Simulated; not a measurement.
Single-point calculation, with input and output: GdCoSi

The run: single-point calculation of GdCoSi (P4/nmm, 6 atoms in the cell). Method and program: DFT, PBE, plane waves, PAW, spin-polarised.

The structure derives from a Materials Project entry. Figures and captions count atoms from 1; the log counts them from 0 in places.

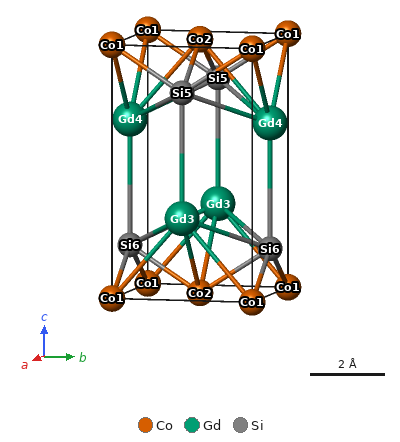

The structure (ball-and-stick view of the cell of the calculation, seen slightly off an axis; atoms are numbered from 1 in the order of the input). An atom can appear more than once, as a periodic image.

The input
```yaml
crystal:
  lattice:
    - [3.9261593918, 0.0, 0.0]
    - [0.0, 3.9261593918, 0.0]
    - [0.0, 0.0, 6.9244833354]
  atoms:
    - { symbol: Co, position: [0.0, 0.0, 0.0] }
    - { symbol: Co, position: [0.5, 0.5, 0.0] }
    - { symbol: Gd, position: [0.0, 0.5, 0.3226629852], spin: 7.74 }
    - { symbol: Gd, position: [0.5, 0.0, 0.6773370148], spin: 7.74 }
    - { symbol: Si, position: [0.0, 0.5, 0.8182219081] }
    - { symbol: Si, position: [0.5, 0.0, 0.1817780919] }
basis:
  ecutwfc: 420
kpoints:
  mp_grid: { grid: [8, 8, 6] }
hamiltonian:
  xc: pbe
scf:
  occupations: { method: gaussian, width: 0.05 }
  lower_state_search: "off"
  algorithm: density_mixing
output:
  forces: true
  eigenvalues: true
  stress: true
magnetization:
  spin_polarized: true
```

Run on 8 threads of Arm Neoverse V1, 24 GiB of memory available, shared host.

Launch command:
```bash
dft run input.yaml --threads 8 --pin off --max-ram 14336MiB --backend cpu --events-out ev --progress --plain --runs-dir out
```

The program's output
```
Engine: dft, aarch64-unknown-linux-gnu
Pseudopotentials: kind: paw
Pseudopotential: Co, paw, valence charge 17, recommended cutoff 420 eV (normal), Co.paw
Pseudopotential: Gd, paw, valence charge 18, recommended cutoff 420 eV (normal), Gd.paw
Pseudopotential: Si, paw, valence charge 4, recommended cutoff 420 eV (normal), Si.paw
Functional definition: PBE
  parameter kappa = 0.804
  parameter beta = 0.06672455060314922
  exchange = pbe_x(kappa = kappa, mu = beta*pi^2/3)
  correlation = pbe_c(beta = beta)
Crystal: 6 atoms, lattice volume = 106.739 Å³
Basis set: ecut = 420 eV, 2127 PW (Γ), exchange–correlation on 54×54×96 points (8 copies of the dense FFT grid, shifted against one another)
Bands: 57, of which v1, the nominal top of the filled ones, is band 39 counted from 1 (38 counted from 0)
Symmetry: 16 space group operations
Space group: P4/nmm (ITA 129), of the structure as read, at distance tolerance 4.7e-5 Å
Magnetic group: BNS 129.411 (UNI 1071), of the structure as read, at distance tolerance 4.7e-5 Å
k-points: 60 of 384
Non-local potential: Co, projectors of the file, l = 0: 3, l = 1: 2, l = 2: 3, l = 3: 1
Non-local potential: Gd, projectors of the file, l = 0: 3, l = 1: 2, l = 2: 2, l = 3: 3
Non-local potential: Si, projectors of the file, l = 0: 2, l = 1: 2, l = 2: 2
PAW form: soft (Blöchl's): semilocal exchange-correlation on the pseudo side does not see the compensation charge
PAW one-centre angular grid: Co, 590 points (default); XC on 64 Gauss nodes
PAW one-centre angular grid: Gd, 590 points (default); XC on 64 Gauss nodes
PAW one-centre angular grid: Si, 110 points (default); XC on 64 Gauss nodes
Initial density: superposition of atomic densities (chi_scale 0.1, normalization cell, long waves kept (reshape's long-wave potential 0.08 eV rms))
Starting moments: Σ|m| = 15.48 μB on 2 of 6 sites
Initial wavefunctions: pseudopotential atomic-orbital guess
Functional: x = pbe(κ = 0.804, μ = 0.2195149727645171), c = pbe(β = 0.06672455060314922)
SCF iter   1: F=—  HF=-30189.467858 eV  |F-HF|=—  |Δ(HF+E_count)|=         —  Δρ=2.21e-1 (↑1.91e-1 ↓2.21e-1)  dr2=2.75e1  dr2_m=3.32e1  M=15.099 μB ∫|m|=15.813 μB  β_m=1.00  ethr=3.10e-3  ⟨swp⟩=6.2  Hψ=25851  notcnv=0  defer=8
preconditioner: auto → Kerker (q_TF=auto, 2.589 Å⁻¹)  [metal: Δε(μ)=0.004 eV  Ē_g=8.868 eV  σ=0.050 eV  W_gap=0.05  n_scr=36 (ndim 8)  ℏωp=27.4 eV  f_vac=0.000  D(μ)=5.09/eV (n_scr^D=46)]
spin=Collinear: Kerker preconditioning applied to the charge; magnetization (m = ρ↑ − ρ↓) channel mixes plain (no charge-response kernel on spin).
SCF iter   2: F=—  HF=-30183.748028 eV  |F-HF|=—  |Δ(HF+E_count)|=    5.72e0  Δρ=9.56e-2 (↑9.56e-2 ↓8.67e-2)  dr2=3.38e1  dr2_m=4.30e-1  M=14.502 μB ∫|m|=14.745 μB  β_m=0.30  ethr=3.10e-3  ⟨swp⟩=3.1  Hψ=15941  notcnv=0  defer=689
SCF iter   3: F=—  HF=-30187.968672 eV  |F-HF|=—  |Δ(HF+E_count)|=    4.22e0  Δρ=2.53e-2 (↑1.92e-2 ↓2.53e-2)  dr2=1.07e0  dr2_m=8.61e-2  M=14.487 μB ∫|m|=14.950 μB  β_m=0.30  ethr=3.10e-3  ⟨swp⟩=2.9  Hψ=13639  notcnv=0  defer=678
SCF iter   4: F=—  HF=-30190.498840 eV  |F-HF|=—  |Δ(HF+E_count)|=    2.53e0  Δρ=2.19e-2 (↑1.92e-2 ↓2.19e-2)  dr2=2.06e0  dr2_m=8.10e-2  M=14.460 μB ∫|m|=14.897 μB  β_m=1.00  ethr=1.37e-3  ⟨swp⟩=2.5  Hψ=11856  notcnv=0  defer=687
SCF iter   5: F=—  HF=-30191.412870 eV  |F-HF|=—  |Δ(HF+E_count)|=   9.14e-1  Δρ=1.33e-2 (↑1.33e-2 ↓1.25e-2)  dr2=6.92e-1  dr2_m=6.47e-4  M=14.439 μB ∫|m|=14.832 μB  β_m=0.30  ethr=1.37e-3  ⟨swp⟩=2.5  Hψ=9473  notcnv=0  defer=687
SCF iter   6: F=—  HF=-30192.061645 eV  |F-HF|=—  |Δ(HF+E_count)|=   6.49e-1  Δρ=3.04e-3 (↑1.27e-3 ↓3.04e-3)  dr2=8.84e-3  dr2_m=2.06e-3  M=14.484 μB ∫|m|=14.847 μB  β_m=0.30  ethr=8.87e-4  ⟨swp⟩=2.1  Hψ=10022  notcnv=0  defer=638
Mixer restart at iter 6: flushing history
spin-set hold released at iteration 6 (site moments contracting): the magnetisation degrees of freedom join the quasi-Newton model from the next iteration; the mixer history was flushed
SCF iter   7: F=—  HF=-30192.402320 eV  |F-HF|=—  |Δ(HF+E_count)|=   3.41e-1  Δρ=1.91e-3 (↑1.80e-3 ↓1.91e-3)  dr2=1.68e-2  dr2_m=8.22e-4  M=14.506 μB ∫|m|=14.879 μB  β_m=0.65  ethr=1.13e-5  ⟨swp⟩=2.4  Hψ=12289  notcnv=0  defer=636
SCF iter   8: F=—  HF=-30192.900716 eV  |F-HF|=—  |Δ(HF+E_count)|=   4.98e-1  Δρ=2.67e-2 (↑2.58e-2 ↓2.67e-2)  dr2=2.60e0  dr2_m=7.01e-3  M=14.484 μB ∫|m|=14.871 μB  β_m=0.40  ethr=1.13e-5  ⟨swp⟩=3.3  Hψ=16374  notcnv=0  defer=636  recentre
SCF iter   9: F=—  HF=-30192.745387 eV  |F-HF|=—  |Δ(HF+E_count)|=   1.55e-1  Δρ=1.36e-3 (↑1.36e-3 ↓1.29e-3)  dr2=6.92e-3  dr2_m=2.53e-4  M=14.555 μB ∫|m|=14.931 μB  β_m=0.48  ethr=1.13e-5  ⟨swp⟩=3.0  Hψ=16009  notcnv=0  defer=680
SCF iter  10: F=—  HF=-30192.745370 eV  |F-HF|=—  |Δ(HF+E_count)|=   1.65e-5  Δρ=1.21e-3 (↑1.21e-3 ↓9.28e-4)  dr2=4.64e-3  dr2_m=1.26e-4  M=14.564 μB ∫|m|=14.945 μB  β_m=0.61  ethr=8.87e-6  ⟨swp⟩=1.5  Hψ=7131  notcnv=0  defer=680
SCF iter  11: F=—  HF=-30192.745302 eV  |F-HF|=—  |Δ(HF+E_count)|=   6.85e-5  Δρ=3.64e-4 (↑2.31e-4 ↓3.64e-4)  dr2=1.37e-4  dr2_m=5.22e-5  M=14.564 μB ∫|m|=14.955 μB  β_m=0.56  ethr=5.95e-6  ⟨swp⟩=1.6  Hψ=7511  notcnv=0  defer=680
SCF iter  12: F=—  HF=-30192.745283 eV  |F-HF|=—  |Δ(HF+E_count)|=   1.90e-5  Δρ=3.18e-4 (↑1.03e-4 ↓3.18e-4)  dr2=7.44e-5  dr2_m=3.25e-5  M=14.567 μB ∫|m|=14.964 μB  β_m=0.78  ethr=1.76e-7  ⟨swp⟩=2.0  Hψ=10196  notcnv=0  defer=680
SCF iter  13: F=—  HF=-30192.745322 eV  |F-HF|=—  |Δ(HF+E_count)|=   3.96e-5  Δρ=2.31e-4 (↑2.31e-4 ↓7.92e-5)  dr2=9.29e-5  dr2_m=7.53e-6  M=14.566 μB ∫|m|=14.972 μB  β_m=0.83  ethr=9.53e-8  ⟨swp⟩=2.0  Hψ=9613  notcnv=0  defer=680
SCF iter  14: F=—  HF=-30192.745327 eV  |F-HF|=—  |Δ(HF+E_count)|=   4.50e-6  Δρ=2.04e-4 (↑2.04e-4 ↓1.01e-4)  dr2=8.66e-5  dr2_m=2.77e-6  M=14.566 μB ∫|m|=14.977 μB  β_m=0.92  ethr=9.53e-8  ⟨swp⟩=1.6  Hψ=6293  notcnv=0  defer=680
SCF iter  15: F=—  HF=-30192.745328 eV  |F-HF|=—  |Δ(HF+E_count)|=   1.73e-6  Δρ=1.97e-4 (↑8.32e-5 ↓1.97e-4)  dr2=8.26e-5  dr2_m=3.66e-6  M=14.562 μB ∫|m|=14.981 μB  β_m=0.96  ethr=9.53e-8  ⟨swp⟩=2.0  Hψ=7281  notcnv=0  defer=680
SCF iter  16: F=—  HF=-30192.745332 eV  |F-HF|=—  |Δ(HF+E_count)|=   4.02e-6  Δρ=2.19e-4 (↑1.43e-4 ↓2.19e-4)  dr2=1.30e-4  dr2_m=1.75e-6  M=14.560 μB ∫|m|=14.982 μB  β_m=0.75  ethr=9.53e-8  ⟨swp⟩=1.0  Hψ=6160  notcnv=0  defer=680
SCF iter  17: F=—  HF=-30192.745326 eV  |F-HF|=—  |Δ(HF+E_count)|=   6.13e-6  Δρ=3.63e-5 (↑1.22e-5 ↓3.63e-5)  dr2=2.63e-6  dr2_m=1.64e-7  M=14.560 μB ∫|m|=14.983 μB  β_m=0.75  ethr=9.53e-8  ⟨swp⟩=1.6  Hψ=6526  notcnv=0  defer=680
SCF iter  18: F=—  HF=-30192.745326 eV  |F-HF|=—  |Δ(HF+E_count)|=   7.80e-8  Δρ=1.03e-5 (↑6.29e-6 ↓1.03e-5)  dr2=3.75e-7  dr2_m=5.26e-9  M=14.560 μB ∫|m|=14.984 μB  β_m=0.80  ethr=3.38e-9  ⟨swp⟩=1.9  Hψ=7043  notcnv=0  defer=680
SCF iter  19: F=—  HF=-30192.745326 eV  |F-HF|=—  |Δ(HF+E_count)|=   1.07e-8  Δρ=9.32e-6 (↑6.91e-6 ↓9.32e-6)  dr2=2.73e-7  dr2_m=1.68e-9  M=14.559 μB ∫|m|=14.984 μB  β_m=0.68  ethr=4.81e-10  ⟨swp⟩=1.1  Hψ=6185  notcnv=0  defer=680
SCF iter  20: F=-30192.745326 eV  HF=-30192.745326 eV  |F-HF|=4.69e-10  |Δ(HF+E_count)|=   1.13e-8  Δρ=9.91e-7 (↑6.71e-7 ↓9.91e-7)  dr2=1.61e-9  dr2_m=2.92e-10  M=14.560 μB ∫|m|=14.984 μB  ethr=1.28e-10  ⟨swp⟩=10.4  Hψ=30272  notcnv=0
SCF 1 converged in 20 iterations: F = -30192.745326 eV  dr2 = 1.61e-9
  greatest PAW one-centre occupation: 1.000 electrons in one spin orbital (limit 2), on the Co atom at site 1 (counted from 0), in its partial waves of l = 0
```

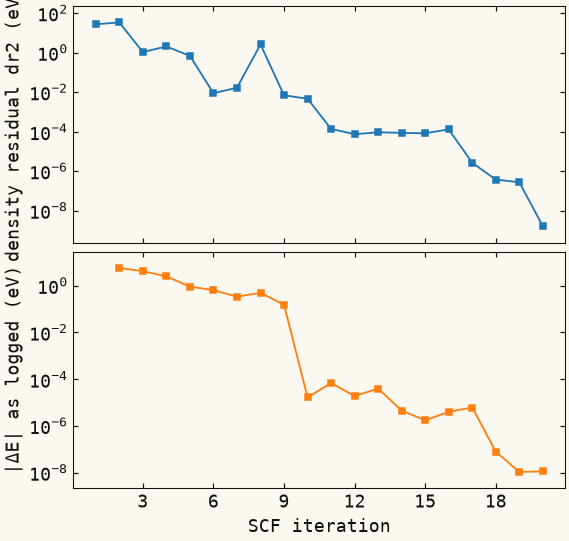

Convergence of the self-consistent field: density residual dr2 and size of the energy change against the SCF iteration. The residual comes down, with one marked jump up, by a factor of about 150, at step 8.

```
SCF converged after 20 iterations
Magnetization: 14.5595 μB (46.2798 up, 31.7202 down)
Absolute magnetization: 14.9852 μB (∫|ρ↑−ρ↓|, with the PAW one-centre terms)
Spin contamination: 0.1243 ħ² per cell (⟨S²⟩ above its minimum at these occupations)
Per-site moments (μB) at R_I (Å): [(-0.08152613600070517, 0.9619351714739316), (-0.08152613600070553, 0.9619351714739316), (7.0452003090783375, 1.2138348899347655), (7.045200309078338, 1.2138348899347655), (-0.015347272224551858, 0.9619351714739318), (-0.015347272224552193, 0.9619351714739316)]
Free energy (F): -30192.745326 eV
Harris-Foulkes:  -30192.745326 eV  (|F-HF|=4.69e-10)
Internal energy: -30192.739440 eV  (E = F + TS)
E sigma→0 (E₀):  -30192.742383 eV
Entropy (-TS):   -0.005887 eV (-0.981 meV/atom)
Fermi energy:    14.057664 eV
--- Per-component energies (eV) ---
  E_band       = -558.847808
  E_kinetic    = 1808.510501
  E_local      = -12648.061654  (includes V_loc(G=0)·N_el)
  E_nonlocal   = 1532.890379
  E_hartree    = 5477.844996
  E_xc         = -901.583518
  E_vxc        = -1018.629185  (∫ρ·V_xc dr)
  E_paw        = -16953.375435  (= ΣΔE_a)
  E_vpaw       = -1189.243890  (= ΣTr[D̂ρ^β])
  E_aug_tail   = 0.000182  (compensation charges beyond the density's cutoff)
  E_ewald      = -8508.964889
  E_smearing   = -0.005887  (= −TS)
  E_closure    = -0.000000  (closes the sum)
  Σ components = -30192.745326   (vs F -30192.745326, Δ=0.00e0)
--- Forces (eV/Å), atoms counted from 1 ---
  atom   1  Co     0.00000000     0.00000000     0.00000000
  atom   2  Co     0.00000000     0.00000000    -0.00000000
  atom   3  Gd     0.00000000     0.00000000    -0.00086723
  atom   4  Gd     0.00000000     0.00000000     0.00086723
  atom   5  Si     0.00000000     0.00000000    -0.00929325
  atom   6  Si     0.00000000     0.00000000     0.00929325
  max |Σ_I F_I| component: 1.73e-18 eV/Å
--- Stress (GPa, compression-positive) ---
        0.056168       0.000000       0.000000
        0.000000       0.056168       0.000000
        0.000000       0.000000      -0.044767
  P = ⅓ Tr σ = 0.0225 GPa (0.225 kbar)
--- Band table (eV; the first three rows and the last of 120) ---
  k-point 0 ↑: bands = ["-80.7597", "-80.7510", "-44.1288", "-44.1288", "-44.0788", "-44.0788", "-43.9502", "-43.9395", "-30.6405", "-30.6097", "-8.2413", "-8.0794", "-8.0794", "-8.0041", "-7.9575", "-7.9575", "3.9934", "6.1177", "9.1941", "9.7468", "9.7655", "9.7656", "9.7656", "9.7726", "9.7797", "9.7797", "9.8211", "9.8211", "9.8273", "9.8291", "9.8291", "9.8307", "9.8437", "10.4065", "10.9825", "10.9825", "11.3060", "11.6507", "12.1626", "12.1626", "12.8759", "13.2816", "13.2860", "13.2860", "13.9067", "14.0063", "14.1666", "14.3832", "15.9132", "16.6746", "16.6746", "16.7310", "17.0595", "17.0595", "17.4400", "18.8088", "19.2054"]
  k-point 1 ↑: bands = ["-80.7596", "-80.7510", "-44.1288", "-44.1288", "-44.0788", "-44.0788", "-43.9502", "-43.9395", "-30.6403", "-30.6099", "-8.2362", "-8.0794", "-8.0794", "-8.0101", "-7.9575", "-7.9575", "4.0513", "6.0492", "9.2041", "9.7503", "9.7551", "9.7647", "9.7647", "9.7694", "9.7770", "9.7770", "9.8144", "9.8201", "9.8243", "9.8243", "9.8305", "9.8305", "9.8388", "10.3035", "10.9834", "10.9834", "11.3088", "11.7233", "12.1538", "12.1538", "12.9794", "13.2762", "13.3033", "13.3033", "13.6863", "13.9067", "13.9376", "14.8087", "16.2382", "16.5231", "16.5231", "16.6757", "17.1562", "17.1562", "17.5016", "18.9563", "19.2512"]
  k-point 2 ↑: bands = ["-80.7596", "-80.7510", "-44.1288", "-44.1288", "-44.0787", "-44.0787", "-43.9502", "-43.9395", "-30.6400", "-30.6102", "-8.2250", "-8.0794", "-8.0794", "-8.0230", "-7.9574", "-7.9574", "4.1827", "5.8912", "9.2892", "9.6800", "9.7601", "9.7630", "9.7630", "9.7724", "9.7724", "9.7796", "9.8029", "9.8046", "9.8267", "9.8293", "9.8293", "9.8336", "9.8336", "10.0672", "10.9854", "10.9854", "11.3145", "11.9127", "12.1361", "12.1361", "13.1185", "13.1213", "13.3194", "13.3402", "13.3402", "13.9067", "13.9414", "15.1624", "16.2847", "16.2847", "16.5844", "16.8262", "17.3299", "17.3299", "17.6058", "19.3506", "19.5167"]
  k-point 59 ↓: bands = ["-80.8505", "-80.8505", "-44.2258", "-44.2258", "-44.1656", "-44.1656", "-44.0418", "-44.0418", "-27.4927", "-27.4927", "-6.0500", "-6.0500", "-5.8442", "-5.8442", "-5.7836", "-5.7836", "6.3769", "6.3769", "9.1597", "9.1597", "11.3710", "11.3710", "11.8481", "11.8481", "12.0779", "12.0779", "12.3071", "12.3071", "12.9331", "12.9331", "13.1136", "13.1136", "14.2849", "14.2849", "14.9003", "14.9003", "14.9386", "14.9386", "15.0299", "15.0299", "15.0331", "15.0331", "15.0712", "15.0712", "15.0899", "15.0899", "15.1167", "15.1167", "15.2781", "15.2781", "19.5455", "19.5455", "20.1257", "20.1257", "20.2299", "20.2299", "20.6836"]
```

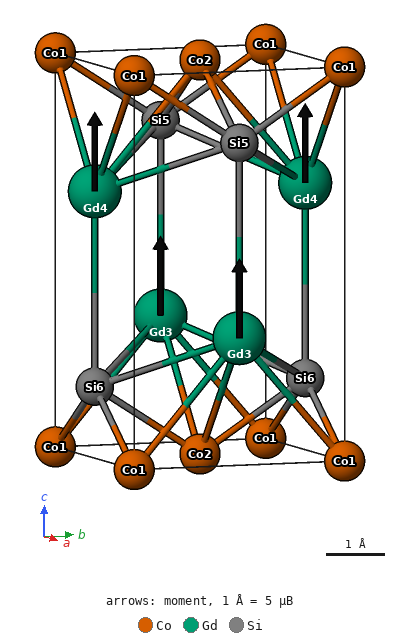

Magnetic moments of the sites as black arrows (ball-and-stick view of the cell of the calculation, seen slightly off an axis; atoms are numbered from 1 in the order of the input); small moments hardly show. The run is collinear, so the axis drawn is arbitrary. Site moments: Gd3, Gd4 (7.05 μB); Co1, Co2 (−0.08 μB). They are counted near the atoms and needn't add up to the moment of the cell.

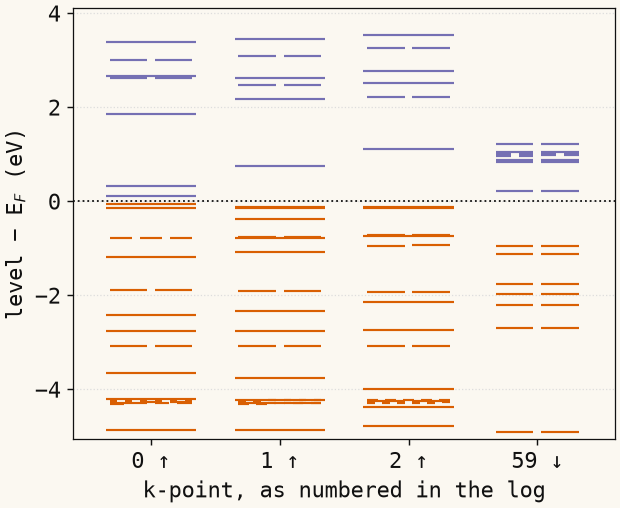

Kohn–Sham levels near the Fermi level (dotted) at the few k-points that the log prints; levels within 0.02 eV of each other stand side by side. The system is metallic on the full mesh.

Results in brief

| quantity | value |
| --- | --- |
| outcome | converged |
| space group (tolerance 0.01 Å) | P4/nmm (129) |
| electrons treated | 78 |
| free energy | −30192.7453 eV |
| Fermi energy | 14.058 eV |
| gap on the k-point mesh | none (metallic) |
| net moment of the cell | 14.56 μB |
| integrated absolute moment | 14.99 μB |
| pressure | 0.02 GPa |
| largest force (length of the vector) | 0.009 eV/Å |
| wall time | 13 s (CPU time 93 s) |
| peak memory | 0.93 GiB |

Settings chosen away from the usual ones: scf.algorithm set to density_mixing.
